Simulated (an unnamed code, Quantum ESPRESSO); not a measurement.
## KBr (Pm-3m): converging a phonon run

Wanted: convergence of the phonon frequencies of KBr (Pm-3m).

Calculated with Quantum ESPRESSO 7.5; DFT LDA, scalar-relativistic, plane waves, PseudoDojo norm-conserving pseudopotentials.

### 1. The structure

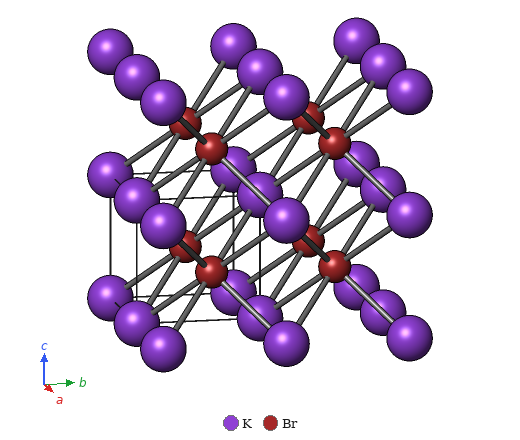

Start, viewed slightly off an axis; potassium purple, bromine red. 2×2×2 cells are drawn. Some periodic images of atoms are drawn too.

### 2. A probe with smearing

Before anything dear is run, a loose run with smearing shows whether this is a metal and how far the cell is from rest.

probe.in

```
 &control
    calculation='scf',
    prefix='x',
    outdir='./tmp',
    pseudo_dir='./pseudo',
    tprnfor=.true.,
    tstress=.true.,
    verbosity='high',
 /
 &system
    ibrav=1,
    celldm(1)=7.6411057,
    nat=2,
    ntyp=2,
    ecutwfc=72.0,
    occupations='smearing',
    smearing='gaussian',
    degauss=0.01,
 /
 &electrons
    conv_thr=1.0d-07,
    mixing_beta=0.7,
    electron_maxstep=100,
 /
ATOMIC_SPECIES
 K      39.0983  K.upf
 Br     79.9040  Br.upf
ATOMIC_POSITIONS crystal
 K      0.000000000   0.000000000   0.000000000
 Br     0.500000000   0.500000000   0.500000000
K_POINTS automatic
 4 4 4 0 0 0
```

Command:

```console
> OMP_NUM_THREADS=1 mpirun -n 4 pw.x -nk 4 -in probe.in > probe.out
```

Output:

```text
[banners, grids, parts of the stress and lines that vanish by symmetry left out]
Program PWSCF v.7.5
     bravais-lattice index     =            1
     lattice parameter (alat)  =       7.6411  a.u.
[...]
kinetic-energy cutoff     =      72.0000  Ry
     charge density cutoff     =     288.0000  Ry
     scf convergence threshold =      1.0E-07
[...]
Exchange-correlation= SLA  PW   NOGX NOGC
                           (   1   4   0   0   0   0   0)
[...]
48 Sym. Ops., with inversion, found
[...]
(     0          1          0      )
                  (     0          0          1      )
[...]
(  0.0000000  1.0000000  0.0000000 )
                  (  0.0000000  0.0000000  1.0000000 )
[...]
(     0         -1          0      )
                  (     0          0          1      )
[...]
(  0.0000000 -1.0000000  0.0000000 )
[...]
(     0          0          1      )
                  (     1          0          0      )
[...]
( -1.0000000  0.0000000  0.0000000 )
                  (  0.0000000  1.0000000  0.0000000 )
[...]
number of k points=    10  Gaussian smearing, width (Ry)=  0.0100
[...]
End of self-consistent calculation
[...]
the Fermi energy is     3.0840 ev
!    total energy              =     -91.65473732 Ry
[...]
convergence has been achieved in   6 iterations
[...]
atom    1 type  1   force =     0.00000000    0.00000000    0.00000000
     atom    2 type  2   force =     0.00000000    0.00000000    0.00000000
[...]
Total force =     0.000000     Total SCF correction =     0.000000
[...]
total   stress  (Ry/bohr**3)                   (kbar)     P=      -26.20
[...]
XML data file, charge density, pseudopotentials, collected wavefunctions

   JOB DONE.
```

Run time: 3 s. Hardware: 4 MPI ranks of Arm Neoverse V2, shared host.

Read from the output:

```yaml
volume_per_atom: 33.06 Å³
pressure: -2.62 GPa
gap_on_the_k_mesh: 3.468 eV
```

A gap of 3.5 eV opens on this mesh, so the crystal is taken as an insulator; the start stands at -2.6 GPa.

### 3. Relaxing the cell and atoms

Frequencies change by per cents with a per cent of volume, so the structure is first brought to rest at this level of theory.

relax.in

```
 &control
    calculation='vc-relax',
    prefix='x',
    outdir='./tmp',
    pseudo_dir='./pseudo',
    tprnfor=.true.,
    tstress=.true.,
    forc_conv_thr=2.0d-05,
    etot_conv_thr=1.0d-07,
    nstep=40,
 /
 &system
    ibrav=1,
    celldm(1)=7.6411057,
    nat=2,
    ntyp=2,
    ecutwfc=72.0,
    occupations='fixed',
    nbnd=10,
 /
 &electrons
    conv_thr=1.0d-11,
    mixing_beta=0.7,
    electron_maxstep=100,
 /
 &ions
 /
 &cell
    press_conv_thr=0.1,
 /
ATOMIC_SPECIES
 K      39.0983  K.upf
 Br     79.9040  Br.upf
ATOMIC_POSITIONS crystal
 K      0.000000000   0.000000000   0.000000000
 Br     0.500000000   0.500000000   0.500000000
K_POINTS automatic
 6 6 6 0 0 0
```

Command:

```console
> OMP_NUM_THREADS=1 mpirun -n 4 pw.x -nk 4 -in relax.in > relax.out
```

Output:

```text
[banners, grids, parts of the stress and lines that vanish by symmetry left out]
[banner, memory and clock lines left out]
Program PWSCF v.7.5

[...]
kinetic-energy cutoff     =      72.0000  Ry
     charge density cutoff     =     288.0000  Ry
     scf convergence threshold =      1.0E-11
[...]
energy convergence thresh.=      1.0E-07
     force convergence thresh. =      2.0E-05
     press convergence thresh. =      1.0E-01
     Exchange-correlation= SLA  PW   NOGX NOGC
                           (   1   4   0   0   0   0   0)
[...]
48 Sym. Ops., with inversion, found
[...]
number of k points=    20
[...]
End of self-consistent calculation
[...]
highest occupied, lowest unoccupied level (ev):     2.0599    5.5333
!    total energy              =     -91.65509300 Ry
[...]
convergence has been achieved in   9 iterations
[...]
atom    1 type  1   force =     0.00000000    0.00000000    0.00000000
     atom    2 type  2   force =     0.00000000    0.00000000    0.00000000
     Total force =     0.000000     Total SCF correction =     0.000000
[...]
total   stress  (Ry/bohr**3)                   (kbar)     P=      -26.59
[...]
number of bfgs steps    =   0
[...]
CELL_PARAMETERS (alat=  7.64110570)
[...]
ATOMIC_POSITIONS (crystal)
K                0.0000000000        0.0000000000        0.0000000000
Br               0.5000000000        0.5000000000        0.5000000000
[...]
New effective cutoffs (rho, wfc):  289.98   72.65
[...]
End of self-consistent calculation
[...]
highest occupied, lowest unoccupied level (ev):     2.1690    5.6820
!    total energy              =     -91.65615350 Ry
[...]
convergence has been achieved in   7 iterations
[...]
atom    1 type  1   force =     0.00000000    0.00000000    0.00000000
     atom    2 type  2   force =     0.00000000    0.00000000    0.00000000
     Total force =     0.000000     Total SCF correction =     0.000000
[...]
total   stress  (Ry/bohr**3)                   (kbar)     P=      -25.22
[...]
number of bfgs steps    =   1
[...]
WARNING: bfgs curvature condition failed, Theta= 0.851
[...]
CELL_PARAMETERS (alat=  7.64110570)
[...]
ATOMIC_POSITIONS (crystal)
K                0.0000000000        0.0000000000        0.0000000000
Br               0.5000000000        0.5000000000        0.5000000000
[...]
New effective cutoffs (rho, wfc):  293.97   73.65
[...]
End of self-consistent calculation
[...]
highest occupied, lowest unoccupied level (ev):     2.3373    5.9119
!    total energy              =     -91.65761638 Ry
[...]
convergence has been achieved in   9 iterations
[...]
atom    1 type  1   force =     0.00000000    0.00000000    0.00000000
     atom    2 type  2   force =     0.00000000    0.00000000    0.00000000
     Total force =     0.000000     Total SCF correction =     0.000000
[...]
total   stress  (Ry/bohr**3)                   (kbar)     P=      -22.93
[...]
number of bfgs steps    =   2
[...]
CELL_PARAMETERS (alat=  7.64110570)
[...]
ATOMIC_POSITIONS (crystal)
[...]
New effective cutoffs (rho, wfc):  300.11   75.18
[...]
End of self-consistent calculation
[...]
atom    1 type  1   force =     0.00000000    0.00000000    0.00000000
     atom    2 type  2   force =     0.00000000    0.00000000    0.00000000
     Total force =     0.000000     Total SCF correction =     0.000000
[...]
total   stress  (Ry/bohr**3)                   (kbar)     P=        3.03
[...]
number of bfgs steps    =   5
[...]
New effective cutoffs (rho, wfc):  320.47   80.29
[...]
highest occupied, lowest unoccupied level (ev):     3.5068    7.5351
!    total energy              =     -91.66230532 Ry
[...]
convergence has been achieved in   8 iterations
[...]
atom    1 type  1   force =     0.00000000    0.00000000    0.00000000
     atom    2 type  2   force =     0.00000000    0.00000000    0.00000000
     Total force =     0.000000     Total SCF correction =     0.000000
[...]
total   stress  (Ry/bohr**3)                   (kbar)     P=       -0.32
[...]
number of bfgs steps    =   6
[...]
New effective cutoffs (rho, wfc):  320.74   80.35
[...]
highest occupied, lowest unoccupied level (ev):     3.5193    7.5527
!    total energy              =     -91.66230586 Ry
[...]
convergence has been achieved in   5 iterations
[...]
atom    1 type  1   force =     0.00000000    0.00000000    0.00000000
     atom    2 type  2   force =     0.00000000    0.00000000    0.00000000
     Total force =     0.000000     Total SCF correction =     0.000000
[...]
total   stress  (Ry/bohr**3)                   (kbar)     P=       -0.01
[...]
number of bfgs steps    =   7
[...]
small trust_radius: resetting bfgs history
[...]
CELL_PARAMETERS (alat=  7.64110570)
[...]
ATOMIC_POSITIONS (crystal)
[...]
New effective cutoffs (rho, wfc):  320.75   80.35
[...]
End of self-consistent calculation
[...]
highest occupied, lowest unoccupied level (ev):     3.5193    7.5528
!    total energy              =     -91.66230586 Ry
[...]
convergence has been achieved in   1 iterations
[...]
atom    1 type  1   force =     0.00000000    0.00000000    0.00000000
     atom    2 type  2   force =     0.00000000    0.00000000    0.00000000
     Total force =     0.000000     Total SCF correction =     0.000000
[...]
total   stress  (Ry/bohr**3)                   (kbar)     P=       -0.01
[...]
bfgs converged in   9 scf cycles and   8 bfgs steps
[...]
End of BFGS Geometry Optimization
     Final enthalpy           =     -91.6623058571 Ry
     File ./tmp/x.bfgs deleted, as requested
[...]
CELL_PARAMETERS (alat=  7.64110570)
[...]
ATOMIC_POSITIONS (crystal)
K                0.0000000000        0.0000000000        0.0000000000
Br               0.5000000000        0.5000000000        0.5000000000
[...]
Final scf calculation at the relaxed structure.
[...]
kinetic-energy cutoff     =      72.0000  Ry
     charge density cutoff     =     288.0000  Ry
     scf convergence threshold =      1.0E-13
[...]
press convergence thresh. =      1.0E-01
     Exchange-correlation= SLA  PW   NOGX NOGC
                           (   1   4   0   0   0   0   0)
[...]
48 Sym. Ops., with inversion, found
[...]
number of k points=    20
[...]
c_bands:  1 eigenvalues not converged
     c_bands:  1 eigenvalues not converged
     c_bands:  1 eigenvalues not converged
     c_bands:  1 eigenvalues not converged
[...]
End of self-consistent calculation
[...]
highest occupied, lowest unoccupied level (ev):     3.5193    7.5528
!    total energy              =     -91.66229505 Ry
[...]
convergence has been achieved in  11 iterations
[...]
atom    1 type  1   force =     0.00000000    0.00000000    0.00000000
     atom    2 type  2   force =     0.00000000    0.00000000    0.00000000
     Total force =     0.000000     Total SCF correction =     0.000000
[...]
total   stress  (Ry/bohr**3)                   (kbar)     P=       -0.06
[...]
XML data file, charge density, pseudopotentials, collected wavefunctions
```

Elapsed: 32 s, on 4 MPI ranks; 2.1 min of CPU time.

Relaxation path:

```
step  energy less that of the first step (eV)  largest force (eV/Å)  pressure (GPa)  volume (Å³)
   1                                   0.0000                0.0000           -2.66        66.11
   2                                  -0.0144                0.0000           -2.52        65.22
   3                                  -0.0343                0.0000           -2.29        63.90
   4                                  -0.0599                0.0000           -1.89        61.94
   5                                  -0.0870                0.0000           -1.12        59.09
   6                                  -0.0975                0.0000            0.30        55.39
   7                                  -0.0981                0.0000           -0.03        56.14
   8                                  -0.0981                0.0000            0.00        56.06
   9                                  -0.0981                0.0000            0.00        56.06
  10                                  -0.0980                0.0000           -0.01        56.06
```

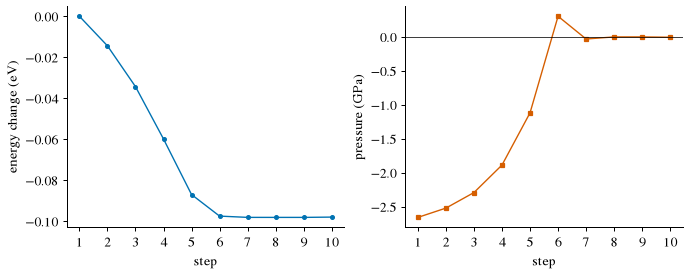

Energy and pressure along the relaxation.

| conventional cell, symmetrised | before | after | change |
| --- | --- | --- | --- |
| a (Å) | 4.043 | 3.827 | -5.3 % |
| b (Å) | 4.043 | 3.827 | -5.3 % |
| c (Å) | 4.043 | 3.827 | -5.3 % |
| volume (Å³/atom) | 33.06 | 28.03 | -15.2 % |

Final coordinates:

```cif
data_structure
_symmetry_space_group_name_H-M 'P 1'
_symmetry_Int_Tables_number 1
_cell_length_a 3.8273
_cell_length_b 3.8273
_cell_length_c 3.8273
_cell_angle_alpha 90.000
_cell_angle_beta 90.000
_cell_angle_gamma 90.000
_cell_volume 56.06
loop_
_atom_site_label
_atom_site_type_symbol
_atom_site_fract_x
_atom_site_fract_y
_atom_site_fract_z
_atom_site_occupancy
K1 K 0.00000 0.00000 0.00000 1
Br2 Br 0.50000 0.50000 0.50000 1
```

The last row of the table of steps is pw.x's closing run on a basis chosen anew for the final cell, so its energy can jump.

This step gave:

* volume per atom: 28.03 Å³
* pressure: -0.006000 GPa
* gap on the k-mesh: 4.034 eV

The volume changes by -15.2 % from the cell with which this run began.

### 4. Self-consistent run for the response

Perturbation theory inherits every error of the wavefunctions, so the threshold is set near the limit of the arithmetic. With a gap, occupations are fixed, which also allows the response to an electric field.

scf.in

```
 &control
    calculation='scf',
    prefix='x',
    outdir='./tmp',
    pseudo_dir='./pseudo',
    tprnfor=.true.,
    tstress=.true.,
 /
 &system
    ibrav=1,
    celldm(1)=7.23259792,
    nat=2,
    ntyp=2,
    ecutwfc=72.0,
    occupations='fixed',
    nbnd=10,
 /
 &electrons
    conv_thr=1.0d-12,
    mixing_beta=0.7,
    electron_maxstep=100,
 /
ATOMIC_SPECIES
 K      39.0983  K.upf
 Br     79.9040  Br.upf
ATOMIC_POSITIONS crystal
 K      0.000000000   0.000000000   0.000000000
 Br     0.500000000   0.500000000   0.500000000
K_POINTS automatic
 6 6 6 0 0 0
```

Command:

```console
> OMP_NUM_THREADS=1 mpirun -n 4 pw.x -nk 4 -in scf.in > scf.out
```

Output:

```text
[banners, grids, parts of the stress and lines that vanish by symmetry left out]
[banner, memory and clock lines left out]
Program PWSCF v.7.5

[...]
kinetic-energy cutoff     =      72.0000  Ry
     charge density cutoff     =     288.0000  Ry
     scf convergence threshold =      1.0E-12
[...]
Exchange-correlation= SLA  PW   NOGX NOGC
                           (   1   4   0   0   0   0   0)
[...]
48 Sym. Ops., with inversion, found
[...]
number of k points=    20
[...]
End of self-consistent calculation
[...]
highest occupied, lowest unoccupied level (ev):     3.5193    7.5528
!    total energy              =     -91.66229505 Ry
[...]
convergence has been achieved in  10 iterations
[...]
atom    1 type  1   force =     0.00000000    0.00000000    0.00000000
     atom    2 type  2   force =     0.00000000    0.00000000    0.00000000
     Total force =     0.000000     Total SCF correction =     0.000000
[...]
total   stress  (Ry/bohr**3)                   (kbar)     P=       -0.06
[...]
XML data file, charge density, pseudopotentials, collected wavefunctions
```

It took 4 s on 4 MPI ranks; 16 s of CPU time.

The cell stands at -0.0060 GPa, close enough for phonons.

(Continued in part 2 of 5.)

[Host names and launcher messages were left out of these logs when they were recorded.]

[Logs are printed without paths, hosts, clocks, repeated set-up lines and the standing remarks that a program may print on its own settings, such as how far it seeks lower states.]

[Hosts, paths, dates, database ids (printed as entryN), source tags and the programs' standing remarks are cut or masked in the printed files.]
